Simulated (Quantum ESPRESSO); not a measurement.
# The Al L₃ absorption edge of AlCl₃ with and without a core hole

AlCl₃, monoclinic, space group C2/m (No. 12), a = 5.914 Å, b = 10.234 Å, c = 6.148 Å and β = 108.3°. Nearest to the absorbing atom are six Cl at 2.31 Å. The Al L₃ edge was computed with LDA in Quantum ESPRESSO's XSpectra, from dipole transitions into the empty bands. Each line is drawn as a Lorentzian of 0.4 eV half width that widens to 1.75 eV at 25 eV.

Both curves are for the same site and scaled to the same mean over the first 20 eV, so a change of the whole doesn't show. Each counts energy from its own lowest empty level, which the hole pulls down as well. On this axis features above it can thus move up, and out of the first few eV.

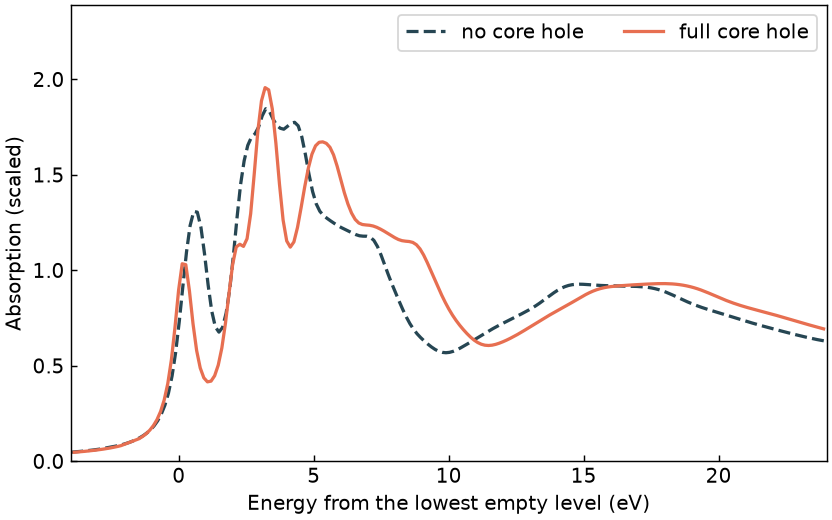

With the hole, the first 6 eV of the scaled curve hold 11 % less weight than without it. Point by point the curves differ by up to 38 % of the greatest height. Only the L₃ part is shown: the L₂ edge, which overlaps it in a measured spectrum, isn't added. The holes repeat every 5.9 Å, close enough that they may still act on each other.

What the underlying runs cost (LDA, AlCl3, 8 atoms, cutoff 46 Ry), all on 4 MPI ranks of Intel Xeon Platinum 8375C at 2.90GHz (Ice Lake), shared host:

| program | run | k-mesh | core hole | wall time |
| --- | --- | --- | --- | --- |
| Quantum ESPRESSO's pw.x | SCF | 6×6×5 | – | 49 s |
| Quantum ESPRESSO's xspectra.x | absorption spectrum | 5×5×4 | – | 8.9 min |
| Quantum ESPRESSO's pw.x | SCF | 4×4×3 | FCH | 22 s |
| Quantum ESPRESSO's xspectra.x | absorption spectrum | 5×5×4 | FCH | 8.9 min |

Each time is that of one step. Some steps read the files of earlier runs, which need not all be listed here.

[This study's Quantum ESPRESSO runs used version 7.5.]
